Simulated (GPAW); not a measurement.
# How PbO2 (Plattnerite) absorbs and reflects light

Aim: the dielectric function of PbO2 (Plattnerite), and the optical constants that follow from it.

Main program and level: GPAW 26.7.0; DFT, PBE, plane-wave PAW (GPAW data sets), scalar-relativistic, RPA, optical limit.

### 1. Starting point

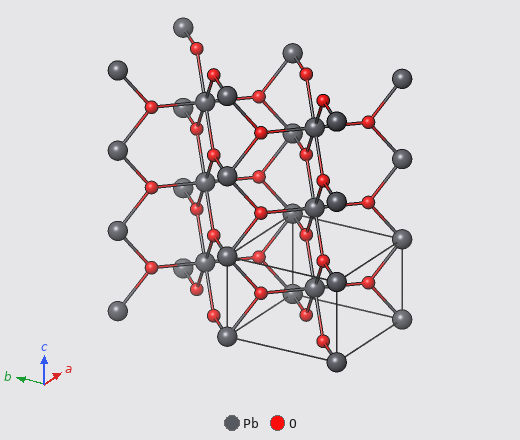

The starting structure, seen from a free direction (lead dark grey, oxygen red). 1×2×3 cells are drawn. Some periodic images of atoms are drawn too.

As a file:

```
Pb O
1.0
     4.95770    0.00000    0.00000
     0.00000    4.95770    0.00000
     0.00000    0.00000    3.38790
Pb O
2 4
Direct
  0.50000 0.50000 0.50000
  0.00000 0.00000 0.00000
  0.80720 0.19280 0.50000
  0.69280 0.69280 0.00000
  0.19280 0.80720 0.50000
  0.30720 0.30720 0.00000
```

### 2. Bands for the response

At the fixed density, many empty bands are solved on the mesh of the response, since the spectrum sums over them.

This step: DFT, PBE, plane-wave PAW (GPAW data sets), scalar-relativistic, bands at fixed density (GPAW 26.7.0).

Contents of nscf.py:

```python
from ase.dft.bandgap import bandgap
from gpaw import GPAW, FermiDirac

calc = GPAW('gs.gpw').fixed_density(kpts={'size': (8, 8, 10), 'gamma': True}, nbands=61, convergence={'bands': 55},
                                    occupations=FermiDirac(0.05), txt='nscf.txt')
print('gap (eV)', bandgap(calc, output=None)[0])
print('direct gap (eV)', bandgap(calc, direct=True, output=None)[0])
print('top band over the Fermi level (eV)', min(calc.get_eigenvalues(kpt=k)[54] for k in range(len(calc.get_ibz_k_points()))) - calc.get_fermi_level())
calc.write('full.gpw', mode='all')
```

On the command line:

```sh
$ OMP_NUM_THREADS=1 python nscf.py
```

Numbers of over 12 decimals in the logs are rounded to 6 here.

The program printed:

```text
Diagonalizing LCAO Hamiltonian
Converting LCAO to pw mode
convergence criteria:
- Maximum integral of absolute [eigenst]ate change: 4e-08 eV^2 / valence electron
maximum number of iterations: 150

SCF iterations
|iter     |      energy | eigst |  dens |
|iter:   1||             | +2.98 |       |
|iter:   2||             | +1.89 |       |
|iter:   3||             | +0.93 |       |
|iter:   4||             | -0.12 |       |
|iter:   5||             | -0.87 |       |
|iter:   6||             | -1.72 |       |
|iter:   7||             | -2.41 |       |
|iter:   8||             | -3.23 |       |
|iter:   9||             | -3.93 |       |
|iter:  10||             | -4.74 |       |
|iter:  11||             | -5.42 |       |
|iter:  12||             | -6.18 |       |
|iter:  13||             | -6.82 |       |
|iter:  14||             | -7.36 |       |
|iter:  15||             | -7.70c|       |
SCF steps: 15
  __  _  _
 | _ |_)|_||  |
 |__||  | ||/\| - 26.7.0

Versions:
  Python: 3.12.14
  ASE:    3.29.0
  Numpy:  2.5.5
  Scipy:  1.18.1
  Libxc:  7.0.0

Input parameters:
  mode=PW(ecut=400.0),
  convergence={'bands': 55},
  gpts=array([24, 24, 16]),
  kpts=MonkhorstPack(size=(8, 8, 10), gamma=True),
  maxiter=150,
  nbands=61,
  occupations=Occupations(name='fermi-dirac', width=0.05, fixmagmom=False),
  parallel={},
  xc=XC(name='PBE')

--- standard output ---
gap (eV) 0.0
direct gap (eV) 0.0
top band over the Fermi level (eV) 25.093457
```

It took 4.1 min on 1 thread of Arm Neoverse V2, shared host; peak memory 0.39 GiB.

### 3. Dielectric function, RPA

Local fields let the induced charge screen the field inside the cell, which as a rule lowers ε, most along directions where the density is uneven.

This step: DFT, PBE, plane-wave PAW (GPAW data sets), scalar-relativistic, RPA, optical limit (GPAW 26.7.0).

Contents of df.py:

```python
from gpaw.response.df import DielectricFunction

df = DielectricFunction('full.gpw', frequencies={'type': 'nonlinear', 'domega0': 0.03, 'omega2': 8},
                        ecut=80,
                        eta=0.1,
                        nbands=55,
                        rate=0.1,
                        txt='df.txt')
for direction in ['x', 'z']:
    df.get_dielectric_function(xc='RPA', direction=direction, filename=f'df_{direction}.csv')
```

On the command line:

```sh
$ OMP_NUM_THREADS=1 python df.py
```

The program printed:

```text
Using integrator: PointIntegrator
NonLinearFrequencyDescriptor(from 0.000 to 47.253 eV, 458 points)
Nonperiodic BCs:  [False False False]
Using integrator: PointIntegrator
NonLinearFrequencyDescriptor(from 0.000 to 47.253 eV, 458 points)
Nonperiodic BCs:  [False False False]
Using integrator: PointIntegrator

Calculating chi0 body with:
    Ground state adapter containing:
    Number of spins: 1
    Number of kpoints: 640
    Number of irreducible kpoints: 126
    Number of completely occupied states: 22
    Number of partially occupied states: 27

    Linear response parametrization:
    q_c: [0.0, 0.0, 0.0]
    Number of frequency points: 458
    Planewave cutoff: 80.0
    Number of bands: 55
    Number of planewaves: 145
    Broadening (eta): 0.1

Integrating chi0 body.

Symmetries of q_c:
    Direct symmetries (Uq -> q): 8
    Indirect symmetries (TUq -> q): 0
In total 8 allowed symmetries.

126 groups of equivalent kpoints. 80.3125% reduction.

Integral kind: spectral function

Calculating chi0 optical extensions with:
    Ground state adapter containing:
    Number of spins: 1
    Number of kpoints: 640
    Number of irreducible kpoints: 126
    Number of completely occupied states: 22
    Number of partially occupied states: 27

    Linear response parametrization:
    Number of frequency points: 458
    Planewave cutoff: 80.0
    Number of bands: 55
    Number of planewaves: 145
    Broadening (eta): 0.1
Integrating chi0 head and wings.

Symmetries of q_c:
    Direct symmetries (Uq -> q): 8
    Indirect symmetries (TUq -> q): 0
In total 8 allowed symmetries.

126 groups of equivalent kpoints. 80.3125% reduction.

Integral kind: spectral function wings

Calculating drude chi0 with:
    Number of frequency points:458
    Plasma frequency decay rate: 0.1 eV

    Ground state adapter containing:
    Number of spins: 1
    Number of kpoints: 640
    Number of irreducible kpoints: 126
    Number of completely occupied states: 22
    Number of partially occupied states: 27

Symmetries of q_c:
    Direct symmetries (Uq -> q): 8
    Indirect symmetries (TUq -> q): 0
In total 8 allowed symmetries.

126 groups of equivalent kpoints. 80.3125% reduction.

Integral kind: intraband
Plasma frequency:
[[0.74-0.j 0.  +0.j 0.  +0.j]
 [0.  +0.j 0.74-0.j 0.  +0.j]
 [0.  +0.j 0.  +0.j 1.61+0.j]]
```

It took 51 s on 1 thread; peak memory 0.68 GiB.

Some rows of df_x.csv (energy; Re and Im without local fields; Re and Im with them):

```text
0.000000, 66.464124, -0.000000, 66.214843, -0.000000
0.555532, 7.634358, 2.590856, 7.288945, 2.530607
1.143969, 5.852321, 3.410969, 5.576769, 3.312484
1.768324, 5.720005, 2.928645, 5.555111, 2.832488
2.431988, 4.891953, 3.185197, 4.713808, 3.199150
3.138794, 5.995416, 3.222229, 5.729037, 3.173649
3.893091, 6.011681, 5.681060, 5.834554, 5.285298
4.699832, 1.491709, 5.704639, 1.718623, 5.494158
5.564682, 2.161840, 3.029038, 2.230814, 2.859518
6.494155, 2.260027, 2.806276, 2.307325, 2.709049
7.495775, 2.886189, 3.492561, 3.076633, 3.452949
8.578281, 1.020774, 3.589047, 0.803377, 3.579832
9.751884, 1.173120, 2.330064, 0.940068, 2.270782
11.028587, 1.052825, 1.980966, 0.829866, 1.896005
12.422601, 2.106310, 2.447060, 1.669470, 1.988375
13.950874, -0.002745, 2.750981, 0.108305, 2.430729
15.633783, 0.001632, 1.728498, -0.008962, 1.574922
17.496047, 0.020929, 1.197804, 0.243718, 1.055234
19.567954, 0.262384, 0.786418, 0.380359, 0.749652
21.887015, 0.380847, 1.053868, 0.563952, 0.927944
24.500258, 0.380815, 0.754236, 0.439139, 0.644325
```

The Im ε has structure finer than the step of the table below, so its rows give means over 1 eV, whole bins alone (the curve runs from 0.305 to 25.0 eV). Peaks (eV: height): E ∥ x 0.8: 4.72, 1.9: 3.24, 4.2: 6.20, 7.8: 4.76, 13.8: 2.74; E ∥ z 0.9: 3.49, 1.6: 3.97, 2.2: 4.41, 3.1: 4.42, 4.2: 5.21, 5.5: 5.61, 7.6: 9.94.

Sum at mesh points, not converged in k. Im ε against photon energy; means over each step:

```csv
photon energy (eV),E ∥ x,E ∥ z
1,3.17,2.97
2,2.96,3.46
3,2.56,3.69
4,5.24,4.67
5,3.97,4.45
6,2.74,3.80
7,2.93,6.91
8,4.03,6.40
9,2.78,3.52
10,2.20,1.94
11,1.94,1.84
12,1.83,2.40
13,2.40,1.74
14,2.36,1.67
15,1.86,1.57
16,1.52,1.63
17,1.19,1.32
18,0.978,0.968
19,0.893,0.771
20,0.776,0.563
21,0.713,0.621
22,0.855,0.743
23,0.884,0.760
24,0.723,0.595
```

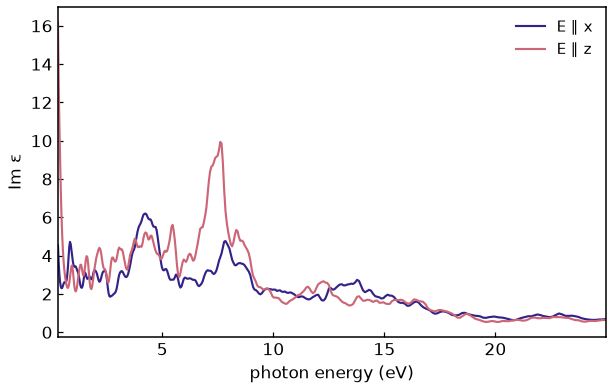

Im ε against photon energy.

Values under 1 per cm are given as 1; sum at mesh points, not converged in k. The absorption coefficient by photon energy:

```csv
photon energy (eV),E ∥ x (1/cm),E ∥ z (1/cm)
1,71415,60028
2,1.4e5,1.3e5
3,1.6e5,2.5e5
4,4.5e5,3.7e5
5,5.5e5,4.4e5
6,4.8e5,5.3e5
7,6.0e5,8.7e5
8,1.1e6,1.5e6
9,1.1e6,1.6e6
10,8.7e5,1.1e6
11,8.9e5,8.9e5
12,9.1e5,1.2e6
13,1.2e6,1.3e6
14,1.5e6,1.2e6
15,1.3e6,1.2e6
16,1.3e6,1.4e6
17,1.3e6,1.5e6
18,1.1e6,1.4e6
19,1.1e6,1.3e6
20,1.0e6,8.2e5
21,8.2e5,8.7e5
22,1.1e6,9.9e5
23,1.3e6,1.2e6
24,1.1e6,9.1e5
```

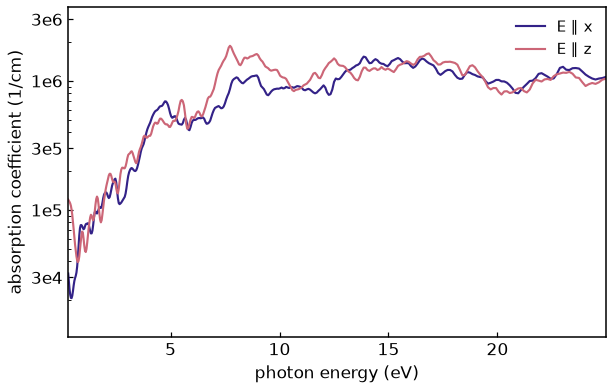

Absorption coefficient against photon energy.

The Im ε, E ∥ x has structure finer than the step of the table below, so its rows give means over 1 eV, whole bins alone (the curve runs from 0.305 to 25.0 eV). Peaks (eV: height): without local fields 0.8: 4.83, 1.9: 3.33, 4.2: 6.70, 7.8: 4.35, 13.8: 3.17; with local fields 0.8: 4.72, 1.9: 3.24, 4.2: 6.20, 7.8: 4.76, 13.8: 2.74.

Sum at mesh points, not converged in k. The Im ε, E ∥ x by photon energy; means over each step:

```csv
photon energy (eV),without local fields,with local fields
1,3.28,3.17
2,3.04,2.96
3,2.63,2.56
4,5.62,5.24
5,4.12,3.97
6,2.84,2.74
7,3.02,2.93
8,3.77,4.03
9,2.77,2.78
10,2.27,2.20
11,2.06,1.94
12,2.06,1.83
13,2.91,2.40
14,2.73,2.36
15,2.11,1.86
16,1.84,1.52
17,1.35,1.19
18,1.10,0.978
19,0.919,0.893
20,0.790,0.776
21,0.762,0.713
22,0.956,0.855
23,0.925,0.884
24,0.737,0.723
```

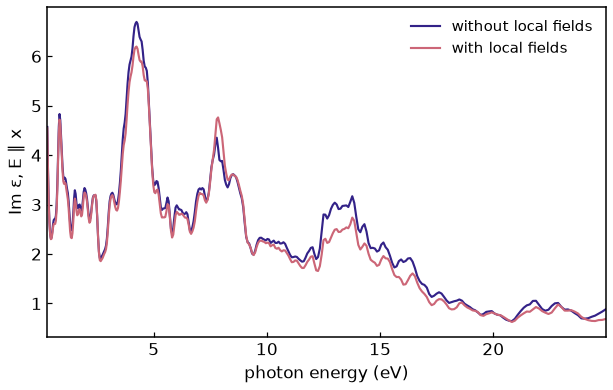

Im ε, E ∥ x, plotted against photon energy.

The loss function −Im 1/ε at q → 0 has structure finer than the step of the table below, so its rows give means over 1 eV, whole bins alone (the curve runs from 0.305 to 25.0 eV). Peaks (eV: height): E ∥ x 9.3: 0.453, 17.3: 1.02, 18.0: 1.06, 19.4: 1.13, 24.0: 1.15; E ∥ z 0.6: 0.259, 10.5: 0.664, 18.4: 1.33, 19.6: 1.73, 23.9: 1.32.

Sum at mesh points, not converged in k. The loss function −Im 1/ε at q → 0 by energy loss; means over each step:

```csv
energy loss (eV),E ∥ x,E ∥ z
1,0.0625,0.0940
2,0.0798,0.0694
3,0.0699,0.0774
4,0.0978,0.0975
5,0.222,0.125
6,0.215,0.134
7,0.183,0.0953
8,0.213,0.160
9,0.360,0.251
10,0.387,0.496
11,0.423,0.503
12,0.375,0.400
13,0.337,0.581
14,0.415,0.577
15,0.530,0.617
16,0.653,0.609
17,0.850,0.759
18,0.963,1.04
19,1.02,1.33
20,1.02,1.42
21,0.871,1.04
22,0.828,0.944
23,0.877,1.06
24,1.10,1.20
```

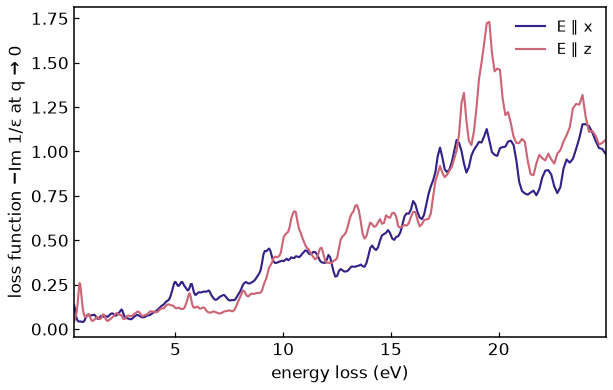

Loss function −Im 1/ε at q → 0 against energy loss.

The reflectivity at normal incidence has structure finer than the step of the table below, so its rows give means over 2 eV, whole bins alone (the curve runs from 0.305 to 25.0 eV). Peaks (eV: height): E ∥ x 0.8: 26.5, 4.7: 27.5, 8.0: 24.5, 9.0: 23.6, 14.0: 20.7, 15.5: 19.6, 16.6: 19.5; E ∥ z 5.5: 25.8, 7.8: 46.9, 9.0: 43.6, 12.6: 25.4, 17.0: 24.5, 19.0: 19.9.

Sum at mesh points, not converged in k. The reflectivity at normal incidence by photon energy; means over each step:

```csv
photon energy (eV),E ∥ x (%),E ∥ z (%)
2,19.2,22.1
4,24.3,22.6
6,14.9,22.0
8,20.8,37.8
10,14.2,26.0
12,11.1,18.2
14,17.2,15.7
16,17.4,17.2
18,12.6,19.0
20,8.06,10.9
22,6.25,6.64
```

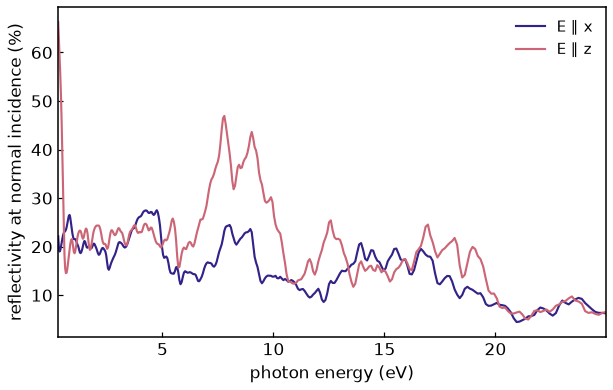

Reflectivity at normal incidence, plotted against photon energy.

Optical constants at common wavelengths, from n + ik = √ε:

```csv
wavelength (nm),n x,k x,R (%) x,1/α x,n z,k z,R (%) z,1/α z
800,2.47,0.621,20.5,103 nm,2.69,0.685,23.7,93 nm
633,2.43,0.667,20.4,76 nm,2.75,0.615,23.9,82 nm
450,2.34,0.413,17.3,87 nm,2.61,0.746,23.2,48 nm
365,2.48,0.584,20.3,50 nm,2.42,0.680,20.4,43 nm
308,2.53,1.121,26.3,22 nm,2.43,0.919,22.9,27 nm
248,1.54,1.086,19.3,18 nm,2.23,0.878,20.4,22 nm
193,1.73,0.793,14.3,19 nm,2.30,0.818,20.4,19 nm
```

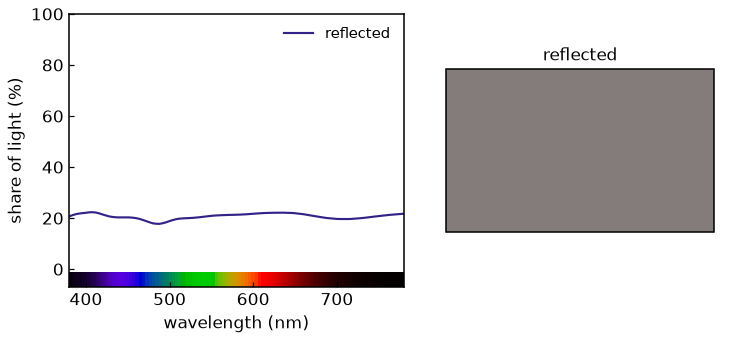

Light reflected across the visible range, with the colour that it makes of daylight (sRGB).

A polished face would reflect 21 % of daylight and look grey (CIE x = 0.322, y = 0.332 under D65).

### 4. Summary of results

At this level (PBE, RPA) PbO2 is a metal. The mesh is too coarse to trust the carriers' weight, the reflectivity or the colour to better than tens of per cent. A polished face would reflect 21 % of daylight and look grey (CIE x = 0.322, y = 0.332 under D65). The carriers' damping of 0.1 eV is typed, not computed; it shapes the response at the lowest energies. Spin-orbit coupling is left out although heavy atoms are present. The curves end at 25 eV, about where the summed bands run out. In this version of GPAW the matrix elements of the optical limit are incomplete, which can lower ε − 1 by up to a tenth where first-row anions or d states rule, and shift it by more in d metals. GPAW's carrier term has the form −ωp²/(ω + i·rate)², which damps like twice the rate and fails at low energy, so the curves leave the lowest energies out. The sum runs over mesh points 0.19 Å⁻¹ apart with no interpolation, so peaks are partly noise of the mesh, and the Drude plasma energy, a sum over the Fermi surface, isn't converged.

[Machine, clock and banner lines and Python warnings are left out of the logs.]

[Logs are printed without paths, hosts, clocks, repeated set-up lines and the standing remarks that a program may print on its own settings, such as how far it seeks lower states.]

[Hosts, paths, dates, database ids (printed as entryN), source tags and the programs' standing remarks are cut or masked in the printed files.]
